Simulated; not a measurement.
# Angle-resolved view of the (001) face of SnS2 (6-atom slab), part 2 of 4

Wanted: the bands by layer, the work function or ionisation potential, and valence spectra of the (001) face of SnS2 (6-atom slab).

DFT, PBE, plane-wave PAW, default files, scalar-relativistic (the session's first sound run).

So far, gap on the k-mesh (eV): step 2 (the crystal that the slab is cut from) 1.42.

## Step 4: Bands by layer

This is the main run. States are solved along the surface zone's path and weighed by where they lie along the normal, since photoemission sees the top layers.

File input.yaml:

```yaml
crystal:
  lattice:
    - [3.639, 0.0, 0.0]
    - [-1.8195, 3.1514664444, 0.0]
    - [0.0, 0.0, 21.802]
  atoms:
    - { symbol: S, position: [0.6666666667, 0.3333333333, 0.7048883799] }
    - { symbol: Sn, position: [0.0, 0.0, 0.6361686061] }
    - { symbol: S, position: [0.3333333333, 0.6666666667, 0.567287405] }
    - { symbol: S, position: [0.6666666667, 0.3333333333, 0.432712595] }
    - { symbol: Sn, position: [0.0, 0.0, 0.3638313939] }
    - { symbol: S, position: [0.3333333333, 0.6666666667, 0.2951116201] }
kpoints:
  mp_grid: { grid: [12, 12, 1] }
scf:
  occupations: { method: fermi_dirac, width: 0.02 }
  n_extra_bands: 8
hamiltonian:
  xc: pbe
  pseudopotentials: { kind: paw }
output:
  forces: true
  write_potential: true
  volumetric_format: []
  efg: { contact_densities: true }
  dos:
    projected: true
    de: 0.05
    e_range: [-30, 12]
    method: { smearing: { sigma: 0.12, scheme: gaussian } }
  eigenstates:
    kpoints:
      - [0.33333333, 0.33333333, 0.0]
      - [0.31666667, 0.31666667, 0.0]
      - [0.3, 0.3, 0.0]
      - [0.28333333, 0.28333333, 0.0]
      - [0.26666667, 0.26666667, 0.0]
      - [0.25, 0.25, 0.0]
      # [... 40 more points ...]
      - [0.36666667, 0.26666667, 0.0]
      - [0.35, 0.3, 0.0]
    e_range: [-8.0, 6.0]
    unfold:
      supercell_matrix: [[1, 0, 0], [0, 1, 0], [0, 0, 1]]
      layers:
        axis: 3
        edges: [0.114668, 0.399069, 0.449534, 0.550466, 0.600931, 0.885332]
```

On the command line:

```console
$ dft run input.yaml --threads 2 --pin off --max-ram 4096MiB --backend cpu --events-out ev --progress --plain --runs-dir out
```

Numbers of over 12 decimals in the logs are rounded to 6 here.

The program printed:

```text
[...]
Crystal: 6 atoms, lattice volume = 250.029 Å³
Basis set: ecut = 420 eV, 4789 PW (Γ), exchange–correlation on 50×50×300 points (8 copies of the dense FFT grid, shifted against one another)
Bands: 34, of which v1, the nominal top of the filled ones, is band 26 counted from 1 (25 counted from 0)
Symmetry: 12 space group operations
[...]
k-points: 19 of 144
[...]
SCF iter   1: F=—  HF=-15658.878136 eV  |F-HF|=—  |Δ(HF+E_count)|=         —  Δρ=1.16e-3  dr2=1.57e-2  ethr=1.77e-3  ⟨swp⟩=9.8  Hψ=3854  notcnv=0  defer=2
[...]
SCF iter   7: F=-15658.875261 eV  HF=-15658.875261 eV  |F-HF|=1.64e-8  |Δ(HF+E_count)|=   3.14e-8  Δρ=3.23e-6  dr2=5.56e-8  ethr=1.92e-10  ⟨swp⟩=17.9  Hψ=5704  notcnv=0
SCF 1 converged in 7 iterations: F = -15658.875261 eV  dr2 = 5.56e-8
[...]
SCF converged after 7 iterations
Free energy (F): -15658.875261 eV
[...]
Internal energy: -15658.875261 eV  (E = F + TS)
E sigma→0 (E₀):  -15658.875261 eV
Fermi energy:    1.187793 eV
[...]
--- Forces (eV/Å), atoms counted from 1 ---
  atom   1  S      0.00000000    -0.00000000     0.01872110
  atom   2  Sn    -0.00000000     0.00000000     0.00567225
  atom   3  S      0.00000000     0.00000000     0.12689852
  atom   4  S      0.00000000    -0.00000000    -0.12689852
  atom   5  Sn    -0.00000000    -0.00000000    -0.00567225
  atom   6  S      0.00000000     0.00000000    -0.01872110
  max |Σ_I F_I| component: 6.94e-18 eV/Å
[...]
atom   1  S  V_zz =    -3.801253   η = 0.0000   by run symmetry: allowed
            electrostatic potential = -1627.440501 V   contact ρ = 19771.703919 e/Å³
  atom   2  Sn V_zz =    +0.281076   η = 0.0000   by run symmetry: allowed
            electrostatic potential = -8162.912979 V   contact ρ = 1236309.571666 e/Å³
  atom   3  S  V_zz =    -3.498654   η = 0.0000   by run symmetry: allowed
            electrostatic potential = -1627.438483 V   contact ρ = 19772.015504 e/Å³
  atom   4  S  V_zz =    -3.498654   η = 0.0000   by run symmetry: allowed
            electrostatic potential = -1627.438483 V   contact ρ = 19772.015504 e/Å³
  atom   5  Sn V_zz =    +0.281076   η = 0.0000   by run symmetry: allowed
            electrostatic potential = -8162.912979 V   contact ρ = 1236309.571666 e/Å³
  atom   6  S  V_zz =    -3.801253   η = 0.0000   by run symmetry: allowed
            electrostatic potential = -1627.440501 V   contact ρ = 19771.703919 e/Å³
--- Band table (eV; the first three rows and the last of 19) ---
  k-point 0: bands = [... 22 lower, 0.2976, 0.2976, 0.3664, 0.3664, 2.6967, 3.3244, 4.3157, 4.3396, ... 4 higher]
  k-point 1: bands = [... 22 lower, 0.0363, 0.1226, 0.3515, 0.4313, 3.0629, 3.4604, 4.7098, 4.7506, ... 4 higher]
  k-point 2: bands = [... 22 lower, -0.5969, 0.1067, 0.3410, 0.4502, 3.3054, 3.4810, 5.0841, 5.3135, ... 4 higher]
  k-point 18: bands = [... 22 lower, -0.6115, -0.6115, -0.0840, -0.0840, 2.7160, 3.2274, 6.0560, 6.0560, ... 4 higher]
```

It took 15 s on 2 threads of Intel Xeon Platinum 8259CL at 2.50GHz (Skylake/Cascade Lake), shared host; peak memory 0.66 GiB; 29 s of CPU time.

This step gave:

| Quantity | Value |
| --- | --- |
| free energy | -15658.8753 eV |
| Fermi energy | 1.188 eV |
| gap on the k-mesh | 1.454 eV |
| ionisation potential, upper face | 6.661 eV |
| upper vacuum level less the lowest empty level (Kohn–Sham affinity) | 5.207 eV |
| ionisation potential, lower face | 6.661 eV |

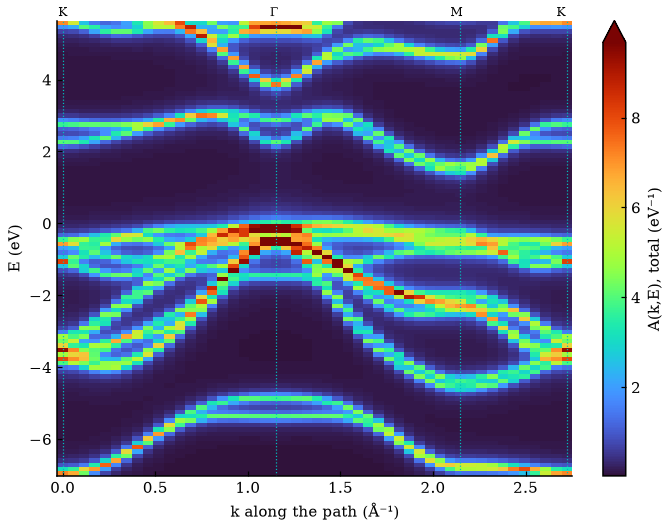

A(k,E), total over k along the path and E. Zero: valence-band maximum.

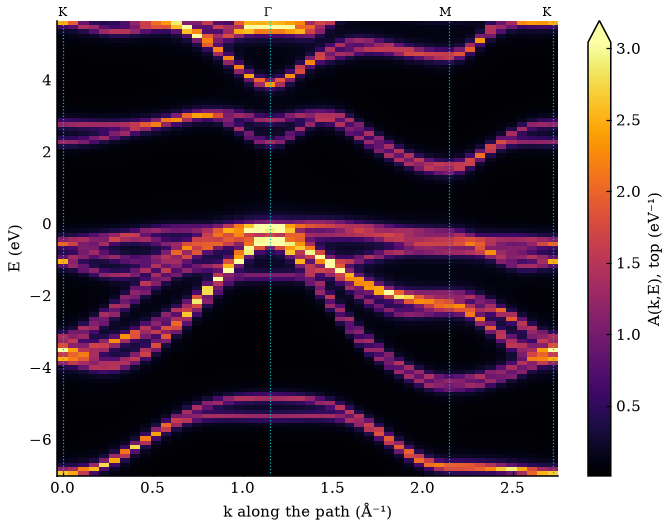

A(k,E), top over k along the path and E. Zero: valence-band maximum.

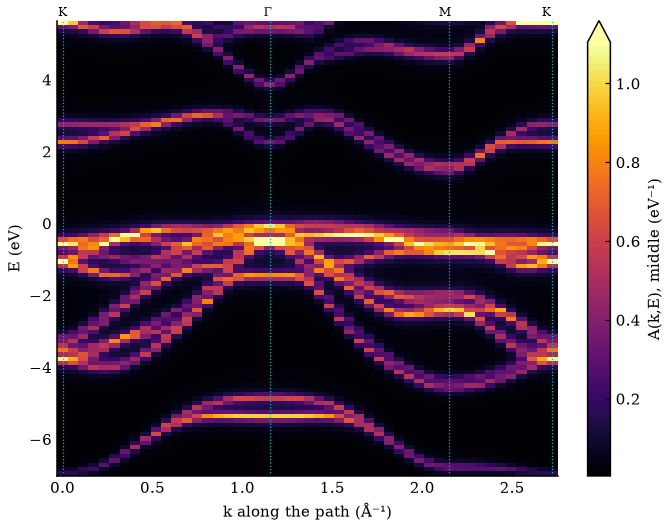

A(k,E), middle over k along the path and E. Zero: valence-band maximum.

Peaks of A(k,E) at the labelled points: for each region the eleven nearest the zero at most, each over 6 % of that point's highest, and the highest may be left out; weight and spread sum the levels within three half widths or 0.3 eV, so near peaks share levels. Peaks of the spectral function, the first 40 of 91 rows:

| point | weight on | E (eV) | A (1/eV) | weight near the peak | rms spread of levels (eV) |
| --- | --- | --- | --- | --- | --- |
| K | total | -6.94 | 7.516 | 2 | 0.02 |
| K | total | -3.8 | 8.76 | 4 | 0.131 |
| K | total | -3.52 | 9.4 | 5 | 0.171 |
| K | total | -3.36 | 6.248 | 4 | 0.151 |
| K | total | -3.18 | 5.119 | 2 | 0.093 |
| K | total | -1.06 | 8.169 | 2 | 0 |
| K | total | -0.54 | 8.085 | 2 | 0 |
| K | total | 2.26 | 4.053 | 1 | 0 |
| K | total | 2.78 | 4.096 | 1 | 0 |
| K | total | 5.6 | 7.969 | 2 | 0 |
| K | top | -6.94 | 2.798 | 0.745 | 0.02 |
| K | top | -3.8 | 2.698 | 1.305 | 0.131 |
| K | top | -3.54 | 3.175 | 1.581 | 0.165 |
| K | top | -3.36 | 1.838 | 1.255 | 0.149 |
| K | top | -3.18 | 1.479 | 0.56 | 0.093 |
| K | top | -1.06 | 2.5 | 0.613 | 0 |
| K | top | -0.54 | 2.345 | 0.579 | 0 |
| K | top | 2.26 | 1.234 | 0.304 | 0 |
| K | top | 2.78 | 1.318 | 0.322 | 0 |
| K | top | 5.6 | 2.792 | 0.701 | 0 |
| K | middle | -3.8 | 1.183 | 0.433 | 0.125 |
| K | middle | -3.54 | 0.77 | 0.531 | 0.176 |
| K | middle | -3.36 | 0.571 | 0.312 | 0.142 |
| K | middle | -3.18 | 0.367 | 0.161 | 0.091 |
| K | middle | -1.06 | 1.725 | 0.425 | 0 |
| K | middle | -0.54 | 1.379 | 0.34 | 0 |
| K | middle | 2.26 | 0.788 | 0.197 | 0 |
| K | middle | 2.78 | 0.457 | 0.109 | 0 |
| K | middle | 5.6 | 1.408 | 0.355 | 0 |
| Γ | total | -5.38 | 4.076 | 1 | 0 |
| Γ | total | -4.84 | 4.068 | 1 | 0 |
| Γ | total | -1.46 | 4.164 | 1 | 0 |
| Γ | total | -0.5 | 18.65 | 5 | 0.026 |
| Γ | total | -0.12 | 14.29 | 4 | 0.034 |
| Γ | total | 2.24 | 4.058 | 1 | 0 |
| Γ | total | 2.88 | 4.125 | 1 | 0 |
| Γ | total | 3.88 | 7.874 | 2 | 0.012 |
| Γ | total | 5.42 | 10.39 | 4 | 0.063 |
| Γ | total | 5.52 | 10.38 | 4 | 0.063 |
| Γ | top | -5.38 | 1.297 | 0.317 | 0 |

The DOS has structure finer than the step of the table below, so its rows give means over 2 eV, whole bins alone (the curve runs from -22.8 to 5.11 eV). Peaks (eV: height): total -20.8: 76.4, -11.1: 10.2, -0.5: 12.2; S 3p -2.5: 4.25, -0.9: 7.18, -0.5: 11.7, 2.7: 2.15; S 3s -11.1: 8.92; Sn 5p -11.7: 1.13, -4.0: 1.09, -2.5: 1.15; Sn 5s -6.8: 2.01, -5.7: 0.739, 2.3: 1.29, 2.7: 1.33.

The DOS by E, zero at the valence-band maximum; means over each step; values in states/eV/cell:

| E (eV) | total | S 3p | S 3s | Sn 5p | Sn 5s | Sn 4d |
| --- | --- | --- | --- | --- | --- | --- |
| -20 | 9.50 | 0.0253 | 0.0176 | 0.00333 | 4.6e-4 | 9.45 |
| -18 | 0 | 0 | 0 | 0 | 0 | 0 |
| -16 | 0 | 0 | 0 | 0 | 0 | 0 |
| -14 | 0.372 | 0.0177 | 0.217 | 0.0341 | 0.103 | 2.2e-4 |
| -12 | 3.35 | 0.0627 | 2.53 | 0.555 | 0.174 | 0.0195 |
| -10 | 0.281 | 0.00238 | 0.246 | 0.0224 | 0.00602 | 0.00336 |
| -8 | 0.0251 | 0.00934 | 7.2e-4 | 7.1e-6 | 0.0149 | 0 |
| -6 | 1.89 | 0.708 | 0.307 | 0.00418 | 0.852 | 0.00202 |
| -4 | 2.20 | 1.40 | 0.128 | 0.610 | 0.0328 | 0.00327 |
| -2 | 4.12 | 3.24 | 0.113 | 0.675 | 0.0327 | 0.00707 |
| 0 | 3.77 | 3.60 | 0.0235 | 0.0756 | 0.0100 | 0.0160 |
| 2 | 1.86 | 1.04 | 0.0215 | 0.0510 | 0.658 | 8.3e-4 |
| 4 | 0.817 | 0.186 | 0.100 | 0.385 | 0.0552 | 1.0e-4 |

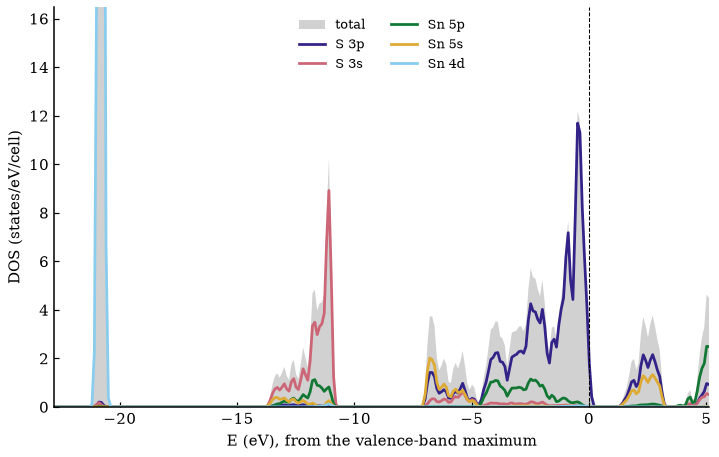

DOS against E. The peaks of deep states run off the scale.

Simulated valence spectra by photon energy, shown to 13 eV, since a deeper line would dwarf them at some energies; the 100 % can be that line's tail at the edge; this run's widths, added to any smearing of the DOS itself: Gaussian 0.2 eV, Lorentzian 0.05 eV plus 0.03 an eV of depth. Intensity against binding energy, zero at the valence-band maximum; values in % of the maximum within 13 eV:

| binding energy (eV) | 40.8 eV | 1486.7 eV | 9251.7 eV |
| --- | --- | --- | --- |
| -1 | 0.991 | 0.831 | 0.364 |
| 0 | 27.1 | 16.3 | 3.61 |
| 1 | 61.1 | 37.3 | 12.7 |
| 2 | 42.5 | 30.9 | 18.0 |
| 3 | 29.4 | 23.3 | 16.1 |
| 4 | 27.2 | 22.8 | 16.9 |
| 5 | 10.4 | 12.9 | 17.0 |
| 6 | 13.1 | 19.1 | 32.0 |
| 7 | 9.76 | 15.4 | 29.2 |
| 8 | 2.14 | 2.62 | 2.51 |
| 9 | 2.59 | 3.12 | 2.48 |
| 10 | 5.24 | 6.58 | 5.76 |
| 11 | 63.8 | 84.2 | 83.8 |
| 12 | 36.1 | 48.8 | 51.8 |

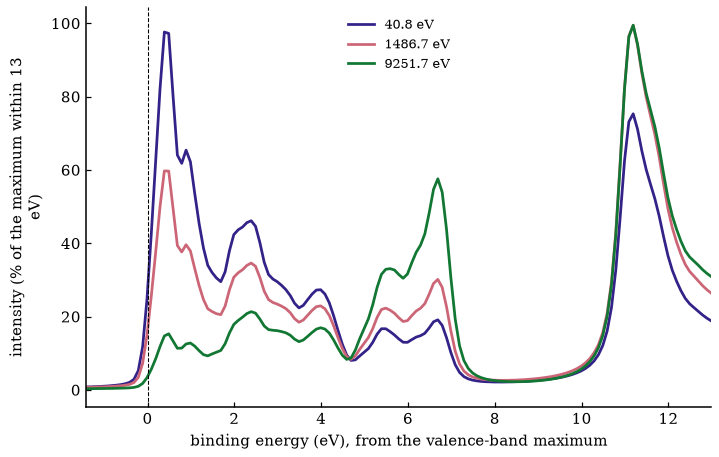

Intensity against binding energy.

Maxima picked by a test of local sharpness, so broad peaks and shoulders can be missing; peaks within 0.45 eV of a curve's cut are left out. Valence peaks, by row:

| photon energy (eV) | binding energy (eV) | height (% of the maximum within 13 eV) | main shell | its share (%) |
| --- | --- | --- | --- | --- |
| 40.8 | 20.81 | 1292 | Sn 4d | 99.91 |
| 40.8 | 11.16 | 75.76 | S 3s | 87.95 |
| 40.8 | 6.662 | 19.2 | S 3p | 48.69 |
| 40.8 | 5.412 | 16.85 | S 3s | 44.28 |
| 40.8 | 3.962 | 27.46 | S 3p | 68.47 |
| 40.8 | 2.362 | 46.17 | S 3p | 78.84 |
| 40.8 | 0.9124 | 65.74 | S 3p | 92.31 |
| 40.8 | 0.4124 | 100 | S 3p | 94.19 |
| 1487 | 20.81 | 1349 | Sn 4d | 99.91 |
| 1487 | 11.16 | 100 | S 3s | 88.25 |
| 1487 | 6.662 | 30.23 | Sn 5s | 59.98 |
| 1487 | 5.462 | 22.38 | S 3s | 43.38 |
| 1487 | 3.962 | 22.99 | S 3p | 46.74 |
| 1487 | 2.412 | 34.61 | S 3p | 59.5 |
| 1487 | 0.9124 | 39.8 | S 3p | 83.16 |
| 1487 | 0.4624 | 61.26 | S 3p | 87.94 |
| 9252 | 20.81 | 349.6 | Sn 4d | 99.69 |
| 9252 | 11.16 | 100 | S 3s | 88.15 |
| 9252 | 6.662 | 57.58 | Sn 5s | 87.92 |
| 9252 | 5.562 | 33.07 | Sn 5s | 69.17 |
| 9252 | 4.012 | 16.94 | Sn 5p | 62.22 |
| 9252 | 2.412 | 21.37 | Sn 5p | 54.55 |
| 9252 | 0.9624 | 12.88 | S 3p | 45.12 |
| 9252 | 0.4624 | 15.53 | S 3p | 63.08 |

The planar mean, electrostatic potential oscillates, so the rows of the table below give means over windows of 1 Å about each position, cut where the curve ends. Its maxima inside the range that stand out by 2 % of the span (Å: eV): 8.0: -1.01, 10.9: 5.86, 13.8: -1.01. Its minima: 6.7: -4.86, 9.2: -4.85, 12.6: -4.85, 15.1: -4.86.

From the valence-band maximum. The planar mean, electrostatic potential by z; means over each step:

| z (Å) | planar mean, electrostatic potential (eV) |
| --- | --- |
| 0 | 6.66 |
| 1 | 6.66 |
| 2 | 6.66 |
| 3 | 6.66 |
| 4 | 6.63 |
| 5 | 5.98 |
| 6 | -0.876 |
| 7 | -4.40 |
| 8 | -2.11 |
| 9 | -4.49 |
| 10 | 0.303 |
| 11 | 5.38 |
| 12 | -1.47 |
| 13 | -4.28 |
| 14 | -2.16 |
| 15 | -4.52 |
| 16 | 0.958 |
| 17 | 6.29 |
| 18 | 6.64 |
| 19 | 6.66 |
| 20 | 6.66 |
| 21 | 6.66 |

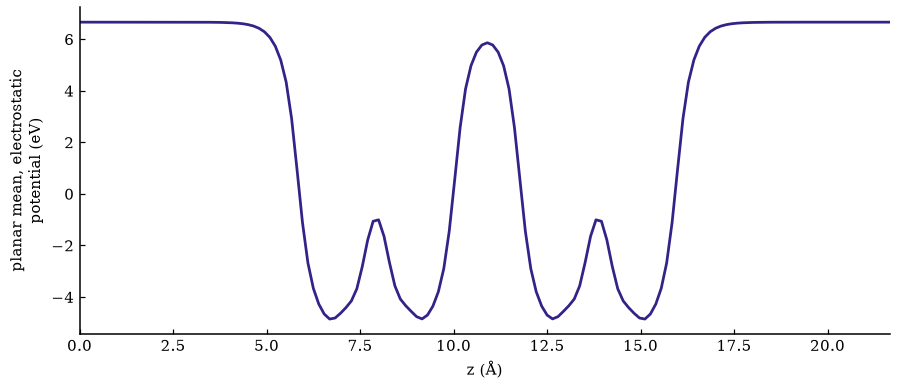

Planar mean, electrostatic potential, plotted against z.

The intensity has structure finer than the step of the table below, so its rows give means over 2.5 eV, whole bins alone (the curve runs from -22.8 to 1.41 eV). Peaks (eV: height): S K-beta -0.59: 99.8; S K-beta, E along x -0.59: 87.0; S K-beta, E along y -0.59: 87.0; S K-beta, E along z -0.69: 126; S L2,3 -11.29: 99.9.

Shapes are the site's partial DOS without matrix elements, which overweights lines from ligand s bands. Table of intensity by emission energy less the core level's binding energy, zero at the valence-band maximum; means over each step; values in % of the unpolarised maximum:

| emission energy less the core level's binding energy (eV) | S K-beta | S K-beta, E along x | S K-beta, E along y | S K-beta, E along z | S L2,3 |
| --- | --- | --- | --- | --- | --- |
| -20.0 | 0.390 | 0.384 | 0.384 | 0.401 | 0.558 |
| -17.5 | 0.214 | 0.207 | 0.207 | 0.229 | 0.452 |
| -15.0 | 0.396 | 0.338 | 0.338 | 0.512 | 2.60 |
| -12.5 | 1.27 | 1.02 | 1.02 | 1.77 | 47.2 |
| -10.0 | 1.11 | 1.11 | 1.11 | 1.11 | 26.9 |
| -7.5 | 6.37 | 7.78 | 7.78 | 3.57 | 3.35 |
| -5.0 | 18.9 | 19.3 | 19.3 | 18.1 | 7.86 |
| -2.5 | 55.0 | 55.1 | 55.1 | 54.8 | 4.28 |
| 0.0 | 57.7 | 51.8 | 51.8 | 69.3 | 0.997 |

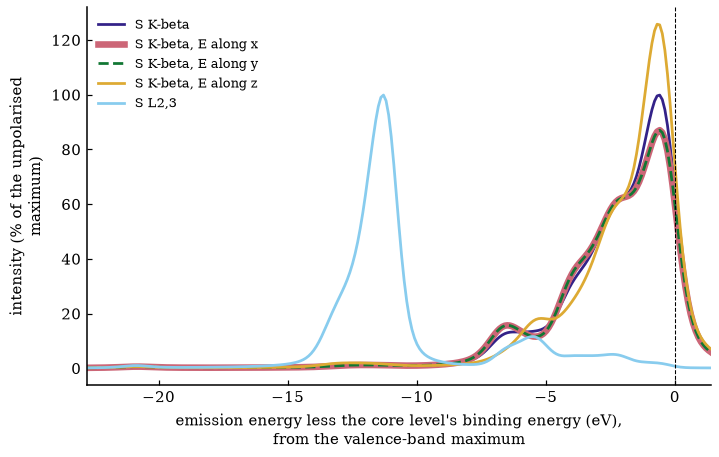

Intensity against emission energy less the core level's binding energy.

Sums over each group's atoms; left-over states aren't shared out by site. Site centres, by row:

| group | element | shell | occupied states | centre of occupied part (eV) | centre up to the window's top (eV) |
| --- | --- | --- | --- | --- | --- |
| layer 1 | S | 3s | 1.791 | -10.57 | -9.881 |
| layer 1 | S | 3p | 4.534 | -2.115 | -1.482 |
| layer 2 | Sn | 5s | 1.226 | -7.534 | -3.854 |
| layer 2 | Sn | 5p | 1.979 | -5.642 | -2.972 |
| layer 2 | Sn | 4d | 9.998 | -20.73 | -20.73 |
| layer 3 | S | 3s | 1.793 | -10.57 | -9.87 |
| layer 3 | S | 3p | 4.53 | -2.158 | -1.528 |
| other layers | S | 3s | 3.584 | -10.57 | -9.875 |
| other layers | S | 3p | 9.064 | -2.137 | -1.505 |
| other layers | Sn | 5s | 1.226 | -7.534 | -3.854 |
| other layers | Sn | 5p | 1.979 | -5.642 | -2.972 |
| other layers | Sn | 4d | 9.998 | -20.73 | -20.73 |

Shapes are the site's partial DOS without matrix elements, which overweights lines from ligand s bands. Emission peaks, by row:

| line | energy (eV) | height (%) |
| --- | --- | --- |
| S K-beta | -0.6124 | 100 |
| S K-beta, E along x | -6.462 | 15.69 |
| S K-beta, E along x | -0.6124 | 87.04 |
| S K-beta, E along y | -6.462 | 15.69 |
| S K-beta, E along y | -0.6124 | 87.04 |
| S K-beta, E along z | -0.6624 | 126 |
| S L2,3 | -11.31 | 100 |
| S L2,3 | -5.512 | 11.59 |

Broadened DOS, unweighted empty DOS against E, zero at the valence-band maximum; read off at these points:

| E (eV) | broadened DOS, unweighted empty DOS (states/eV/cell) |
| --- | --- |
| 0.50 | 2.5e-5 |
| 1.00 | 0.0229 |
| 1.50 | 0.641 |
| 2.00 | 2.01 |
| 2.50 | 3.20 |
| 2.56 | 3.23 |
| 3.00 | 2.00 |
| 3.50 | 0.126 |
| 4.00 | 0.192 |
| 4.50 | 1.03 |

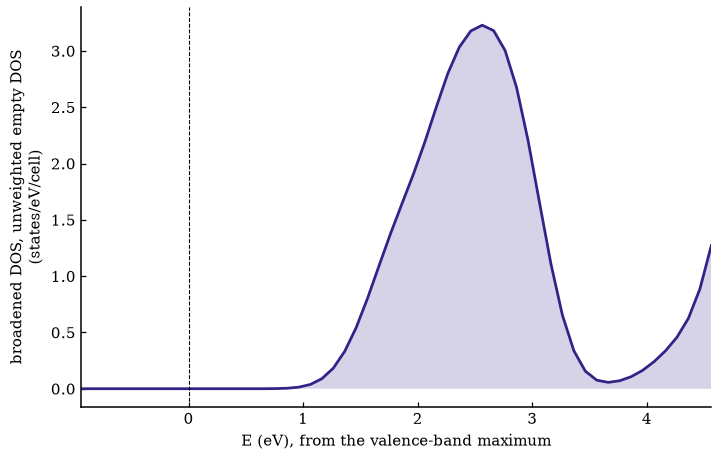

Broadened DOS, unweighted empty DOS against E.

Recipe: projected DOS times atomic cross section and asymmetry factor (unpolarised light, 60° from the beam), occupied states only, Fermi edge at 300 K, a Lorentzian width of 0.05 eV growing by 0.03 eV per eV of binding energy, and a resolution of 0.2 eV. Each atom is damped by exp[−depth/(λ cos θ)], θ = 45° from the normal, λ from the universal curve. Curves are cut 10 eV under the photon energy, above any shell that the free atom's threshold puts out of reach, or at the lower edge of the window: 22.8 eV at 40.8 eV, 22.8 eV at 1486.7 eV and 22.8 eV at 9251.7 eV. Matrix elements of the solid and inelastic losses aren't modelled, nor non-dipole terms, which matter above 3 keV.

Share of each shell in the spectrum's area (%), by photon energy:

| shell | 40.8 eV | 1486.7 eV | 9251.7 eV |
| --- | --- | --- | --- |
| S 3s | 6.6 | 8.4 | 22.0 |
| S 3p | 9.7 | 5.3 | 2.5 |
| Sn 5s | 0.5 | 1.8 | 13.1 |
| Sn 5p | 1.2 | 1.7 | 6.2 |
| Sn 4d | 82.1 | 82.8 | 56.2 |

Cross sections used, in Mb an electron:

| shell | 40.8 eV | 1486.7 eV | 9251.7 eV |
| --- | --- | --- | --- |
| S 3s | 0.21 | 9.8e-4 | 1.0e-5 |
| S 3p | 0.14 | 2.5e-4 | 5.0e-7 |
| Sn 5s | 0.048 | 6.1e-4 | 1.8e-5 |
| Sn 5p | 0.081 | 3.7e-4 | 5.4e-6 |
| Sn 4d | 1.2 | 0.0037 | 1.0e-5 |

(Part 2 of 4 ends here.)

[Logs are printed without paths, hosts, clocks, repeated set-up lines and the standing remarks that a program may print on its own settings, such as how far it seeks lower states.]

[Hosts, paths, dates, database ids (printed as entryN), source tags and the programs' standing remarks are cut or masked in the printed files.]

[Maps of the electrostatic potential energy from the program leave out the sawtooth potential of an applied field or a dipole correction, so their vacuum need not be flat; work functions include it.]
